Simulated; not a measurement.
# SiH₂O (singlet): correlated methods under varied settings

Aim: run SiH₂O (singlet) at one geometry under a spread of methods and options, and see what each costs and gives.

Computed with an electronic-structure code, Gaussian basis. Level: the settings change from run to run.

26 further runs of the same task are left out: 10 for a known fault of the program, 9 that didn't finish, 7 set aside as unsound or not needed.

## Step 1: The geometry

The geometry is a PBE0/def2-TZVP stationary point (not a proven minimum).

4 atoms, charge 0, spin multiplicity 1.

Atoms are counted from 1 here; the program's logs count them from 0.

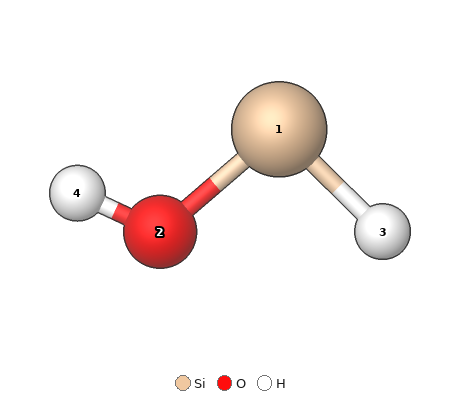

The structure; silicon light orange, oxygen red, hydrogen white; atoms are numbered from 1 in the order of the file.

## Step 2: CCSDT(Q)/B on RHF/def2-SVP

Input file in.yaml:

```yaml
crystal:
  periodic: [false, false, false]
  atoms:
    - {symbol: Si, position_ang: [0.000000, -0.118572, 0.606157]}
    - {symbol: O, position_ang: [0.000000, 0.162082, -1.027349]}
    - {symbol: H, position_ang: [0.000000, 1.366569, 0.980666]}
    - {symbol: H, position_ang: [0.000000, -0.635437, -1.563283]}
basis:
  gaussian: {orbitals: def2-SVP}
magnetization: {spin_polarized: false}
correlation: {method: ccsdt_q_b, electrons: outside_noble_gas}
scf: {lower_state_search: off}
```

The run is started by

```console
$ dft run in.yaml --threads 1 --pin off --events-out ev --progress --plain --max-ram 2393MiB
```

The program printed, cut to the lines that bear on the results:

```text
Functional definition: HF
  name "HF"
  cite "Fock, Z. Phys. 61, 126 (1930) doi:10.1007/BF01340294"
  parent pbe
[...]
691 factors; integrals over basis functions are off by at most 2.1e-7 eV
[...]
mean field -9926.44262212 eV, -364.7900379784 hartree, gradient 1.2e-6 eV, S^2 0.000000; 0 other end points of the search recorded, 0 dependent functions left out
6 core orbitals not correlated: weight in the atoms' cores, before any rotation towards them, 1.000 or more for the frozen orbitals, at most 0.000 for the correlated occupied ones
reference -9926.44262212 eV, -364.7900379784 hartree; 6, 6 occupied and 30, 30 virtual orbitals, 691 factors
second order -7.43111546 eV of doubles, -0.00000000 eV of singles
cycle   1  -7.72748939 eV  change   -3.0e-1 eV  update   9.3e-2
[...]
cycle  16  -8.27659453 eV  change   -5.6e-7 eV  update   4.4e-7
perturbative correction -0.02026200 eV, -0.0007446147 hartree
Total energy: -9934.73947864 eV, -365.0949418318 hartree
Checks for a lower state left out: stability, starts, cluster_reference, orbital_swaps, neighbouring_geometries, increment
```

Wall time 7 s (1 thread of Arm Neoverse V1, shared host).

From the report: correlation -8.2969 eV; T1 0.018; largest double amplitude 0.10.

## Step 3: CCSDT(Q)/B on RHF/STO-3G

in.yaml, as its differences from that of step 2:

```diff
@@ -8,5 +8,7 @@
 basis:
-  gaussian: {orbitals: def2-SVP}
+  gaussian: {orbitals: STO-3G}
 magnetization: {spin_polarized: false}
-correlation: {method: ccsdt_q_b, electrons: outside_noble_gas}
-scf: {lower_state_search: off}
+correlation: {method: ccsdt_q_b, electrons: valence, diis_vectors: 4}
+accuracy: high
+scf: {lower_state_search: light}
+output: {forces: true}
```

Same command.

The program printed, cut to the lines that bear on the results:

```text
Functional definition: HF
  name "HF"
  cite "Fock, Z. Phys. 61, 126 (1930) doi:10.1007/BF01340294"
  parent pbe
[...]
269 factors; integrals over basis functions are off by at most 3.2e-8 eV
[...]
mean field -9811.18425576 eV, -360.5543711396 hartree, gradient 7.3e-8 eV, S^2 0.000000; 0 other end points of the search recorded, 0 dependent functions left out
6 core orbitals not correlated: weight in the atoms' cores, before any rotation towards them, 1.000 or more for the frozen orbitals, at most 0.000 for the correlated occupied ones
reference -9811.18425576 eV, -360.5543711396 hartree; 6, 6 occupied and 4, 4 virtual orbitals, 269 factors
second order -2.02296671 eV of doubles, -0.00000000 eV of singles
cycle   1  -2.30933470 eV  change   -2.9e-1 eV  update   1.0e-1
[...]
cycle  27  -2.75476711 eV  change    1.0e-9 eV  update  5.4e-10
perturbative correction 0.00522277 eV, 0.0001919334 hartree
[...]
Total energy: -9813.93380010 eV, -360.6554150304 hartree
Atom 0 at     0.000000    -0.118572     0.606157 Å, force     0.000000    -0.169928     0.962293 eV/Å
Atom 1 at     0.000000     0.162082    -1.027349 Å, force    -0.000000     3.979393     1.075923 eV/Å
Atom 2 at     0.000000     1.366569     0.980666 Å, force    -0.000000    -0.593898    -0.550571 eV/Å
Atom 3 at     0.000000    -0.635437    -1.563283 Å, force     0.000000    -3.215567    -1.487644 eV/Å
Dipole moment:    -0.000000    -0.278474    -0.144444 e Å
```

Run time: 11 s. Hardware: 1 thread of Arm Neoverse V1, shared host; peak memory 0.28 GiB.

From the report: correlation -2.7495 eV; T1 0.025; largest double amplitude 0.08.

## Step 4: BCCD/cc-pVDZ

in.yaml, as its differences from that of step 3:

```diff
@@ -8,7 +8,6 @@
 basis:
-  gaussian: {orbitals: STO-3G}
+  gaussian: {orbitals: cc-pVDZ}
 magnetization: {spin_polarized: false}
-correlation: {method: ccsdt_q_b, electrons: valence, diis_vectors: 4}
-accuracy: high
-scf: {lower_state_search: light}
-output: {forces: true}
+hamiltonian: {xc: {name: r2SCAN}}
+correlation: {method: bccd, electrons: outside_noble_gas}
+scf: {lower_state_search: full}
```

Same command.

The program printed, cut to the lines that bear on the results:

```text
Functional definition: r2SCAN
  name "r2SCAN"
  cite "Furness, Kaplan, Ning, Perdew & Sun, J. Phys. Chem. Lett. 11, 8208 (2020) doi:10.1021/acs.jpclett.0c02405"
  cite "Furness, Kaplan, Ning, Perdew & Sun, J. Phys. Chem. Lett. 11, 9248 (2020) doi:10.1021/acs.jpclett.0c03077"
  parent r2scan
[...]
400 factors; integrals over basis functions are off by at most 1.4e-3 eV
[...]
mean field -9954.70521616 eV, -365.8286691523 hartree, gradient 1.4e-6 eV, S^2 0.000000; 0 other end points of the search recorded, 0 dependent functions left out
6 core orbitals not correlated: weight in the atoms' cores, before any rotation towards them, 1.000 or more for the frozen orbitals, at most 0.000 for the correlated occupied ones
reference -9930.27288093 eV, -364.9307973935 hartree; 6, 6 occupied and 30, 30 virtual orbitals, 400 factors
second order -7.87990588 eV of doubles, -0.25566256 eV of singles
cycle   1  -8.06839698 eV  change    5.9e-2 eV  update   9.8e-2
[...]
cycle  10  -8.43889866 eV  change    3.1e-6 eV  update   6.9e-6
Total energy: -9938.71177959 eV, -365.2409211991 hartree
```

Wall time 2.2 s (1 thread of Arm Neoverse V1, shared host).

From the report: correlation -8.4389 eV; largest double amplitude 0.08.

## Step 5: MP2 on UHF/cc-pVDZ

in.yaml, as its differences from that of step 4:

```diff
@@ -9,5 +9,3 @@
   gaussian: {orbitals: cc-pVDZ}
-magnetization: {spin_polarized: false}
-hamiltonian: {xc: {name: r2SCAN}}
-correlation: {method: bccd, electrons: outside_noble_gas}
-scf: {lower_state_search: full}
+magnetization: {spin_polarized: true, initial_magnetization: 0}
+correlation: {method: mp2, electrons: valence}
```

The command is unchanged.

The program printed:

```text
Functional definition: HF
  name "HF"
  cite "Fock, Z. Phys. 61, 126 (1930) doi:10.1007/BF01340294"
  parent pbe
  exchange = exact_x
  correlation = 0
400 factors; integrals over basis functions are off by at most 1.4e-3 eV
mean field evaluation 1: about -9928.6350 eV, gradient 2.2e1 eV
mean field evaluation 2: about -9928.6641 eV, gradient 2.2e1 eV
mean field evaluation 4: about -9930.6322 eV, gradient 1.3e0 eV
mean field evaluation 8: about -9930.6525 eV, gradient 9.5e-4 eV
mean field evaluation 16: about -9930.6585 eV, gradient 2.6e-2 eV
mean field evaluation 32: about -9930.6525 eV, gradient 1.1e-6 eV
mean field -9930.65870926 eV, -364.9449763232 hartree, gradient 1.5e-6 eV, S^2 0.105988; 4 other end points of the search recorded, 0 dependent functions left out
6 core orbitals not correlated: weight in the atoms' cores, before any rotation towards them, 1.000 or more for the frozen orbitals, at most 0.000 for the correlated occupied ones
reference -9930.65870926 eV, -364.9449763232 hartree; 6, 6 occupied and 30, 30 virtual orbitals, 400 factors
second order -7.39716416 eV of doubles, -0.00000000 eV of singles
Total energy: -9938.05587342 eV, -365.2168170921 hartree
```

Wall time 0.54 s (1 thread of Arm Neoverse V1, shared host).

From the report: ⟨S²⟩ of the determinant 0.106 (pure singlet: 0.00).

## Step 6: CASSCF(2,7)/cc-pVDZ

in.yaml, as its differences from that of step 5:

```diff
@@ -9,3 +9,2 @@
   gaussian: {orbitals: cc-pVDZ}
-magnetization: {spin_polarized: true, initial_magnetization: 0}
-correlation: {method: mp2, electrons: valence}
+correlation: {active_space: {window: {electrons: 2, orbitals: 7}}}
```

Same command.

The program printed:

```text
Functional definition: HF
  name "HF"
  cite "Fock, Z. Phys. 61, 126 (1930) doi:10.1007/BF01340294"
  parent pbe
  exchange = exact_x
  correlation = 0
400 factors; integrals over basis functions are off by at most 1.4e-3 eV
mean field evaluation 1: about -9928.6666 eV, gradient 3.1e1 eV
mean field evaluation 2: about -9928.6698 eV, gradient 3.1e1 eV
mean field evaluation 4: about -9930.6355 eV, gradient 1.9e0 eV
mean field evaluation 8: about -9930.6524 eV, gradient 7.9e-2 eV
mean field -9930.65250311 eV, -364.9447482512 hartree, gradient 2.3e-6 eV, S^2 0.000000; 0 other end points of the search recorded, 0 dependent functions left out
reference -9930.65250311 eV, -364.9447482512 hartree; 12, 12 occupied and 30, 30 virtual orbitals, 400 factors
state -9931.59885823 eV, -364.9795261606 hartree
the orbitals are reached from a further start. From the first start the search ends at -9931.29333447 eV, -364.9682983694 hartree
Total energy: -9931.59885823 eV, -364.9795261606 hartree
```

Wall time 4.7 s (1 thread of Arm Neoverse V1, shared host).

From the report: 49 determinants; active occupations 1.91, 0.06, 0.02, 0.01, 0.00, 0.00, 0.00.

## Step 7: All runs side by side

```
                            level         correlated  functions  energy (eV)    time
       CCSDT(Q)/B on RHF/def2-SVP  outside noble gas         42   -9934.7395     7 s
         CCSDT(Q)/B on RHF/STO-3G            valence         16   -9813.9338    11 s
BCCD/cc-pVDZ (on r2SCAN orbitals)  outside noble gas         42   -9938.7118   2.2 s
               MP2 on UHF/cc-pVDZ            valence         42   -9938.0559  0.54 s
              CASSCF(2,7)/cc-pVDZ                            42   -9931.5989   4.7 s
```

## Step 8: What came out

| quantity | value |
| --- | --- |
| runs | 5 |
| quickest | MP2 on UHF/cc-pVDZ, 0.54 s |
| slowest | CCSDT(Q)/B on RHF/STO-3G, 11 s |

**Reading.** Total energies in different bases, with other cores or another treatment of relativity can't be set against each other. CCSDT(Q)/B on RHF/STO-3G took 19 times as long as MP2 on UHF/cc-pVDZ; the jobs differ in more than the method.
